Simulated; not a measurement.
# Charge states of V_Cl(2) in K₂SnCl₆

A Cl vacancy (V_Cl(2)) in K₂SnCl₆ (P2₁/c), in a supercell of 54 atoms. The total energies were computed with PBEsol. The number in brackets tells inequivalent sites apart, in the order of the run's input. Formation energies are given with chemical potentials of the pure elements. For Cl this is the Cl-rich limit, where the defect costs the most; other conditions shift all charge states alike. Each straight piece belongs to one charge state, whose charge is the slope; dots mark the transition levels.

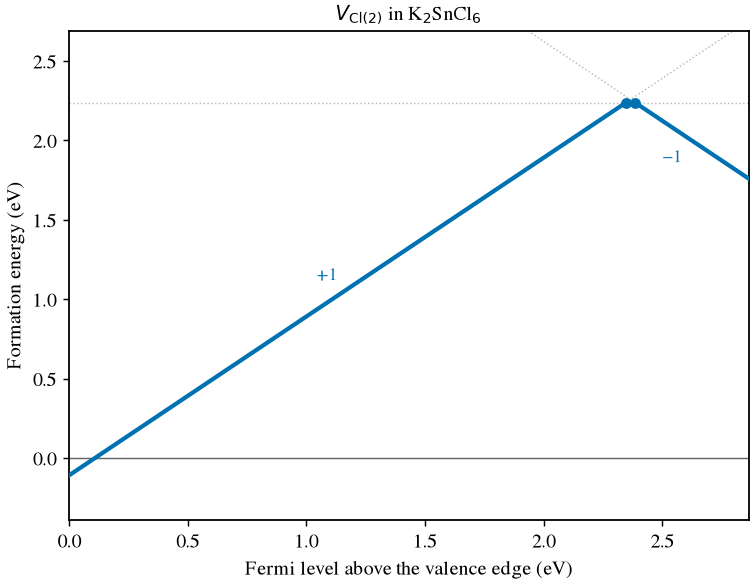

## Read from the plot

1. Which charge state is the lowest with the Fermi level 0.6 eV above the valence edge, and what does the defect cost there?
2. Where is the level ε(+1/0)?
3. Does it act as a donor or an acceptor when the Fermi level is in the middle of the gap?

## Answers

1. +1, at 0.49 eV.
2. 2.35 eV above the valence edge, which is 0.52 eV below the conduction edge.
3. As a donor: it is positively charged.

Where a line runs below zero the crystal would take up the defect until the Fermi level has moved. Charge states from +1 to −1 were run. The corrections for finite cell size reach 0.38 eV. The gap of 2.86 eV is that of PBEsol, which is as a rule too small; with a hybrid functional levels can move by several tenths of an eV too. The host's structure is taken as given; whether K₂SnCl₆ has it at room conditions isn't tested.

Measured cost of this study's runs, whether or not they are used above, all on 4 threads of Intel Xeon 6975P-C (Granite Rapids), shared host:

| run | level | formula | atoms | charge | k-mesh | cutoff | runs | wall time |
| --- | --- | --- | --- | --- | --- | --- | --- | --- |
| relaxation of atoms | PBEsol | K12Sn6Cl35 | 53 | -1 | 1×1×1 | 420 eV | 1 | 85 s |
| relaxation of atoms | PBEsol, spin-polarised | K12Sn6Cl35 | 53 | 0 | 1×1×1 | 420 eV | 1 | 82 s |
| relaxation of atoms | PBEsol | K12Sn6Cl35 | 53 | +1 | 1×1×1 | 420 eV | 1 | 2.1 min |
| relaxation of atoms | PBEsol | K2SnCl6 | 54 | 0 | 1×1×1 | 420 eV | 1 | 11 s |
| SCF and bands | PBEsol | K2SnCl6 | 18 | 0 | 5×4×3 | 420 eV | 2 | 68 to 71 s each |
| SCF, from a saved state | PBEsol | K12Sn6Cl35 | 53 | -1 | 2×2×2 | 420 eV | 1 | 49 s |
| SCF, from a saved state | PBEsol, spin-polarised | K12Sn6Cl35 | 53 | 0 | 2×2×2 | 420 eV | 2 | 2 to 2.2 min each |
| SCF and fields at the nuclei, from a saved state | PBEsol, spin-polarised | K12Sn6Cl35 | 53 | 0 | 2×2×2 | 420 eV | 1 | 1.8 min |
| SCF, from a saved state | PBEsol | K12Sn6Cl35 | 53 | +1 | 2×2×2 | 420 eV | 1 | 50 s |
| SCF | PBEsol | K2SnCl6 | 54 | 0 | 2×2×2 | 420 eV | 1 | 32 s |
| place-levels (post-processing) | PBEsol | K12Sn6Cl35 | 53 | 0 | – | – | 1 | 0.24 s |

Each time is that of one step. Some steps read the files of earlier runs, which need not all be listed here.
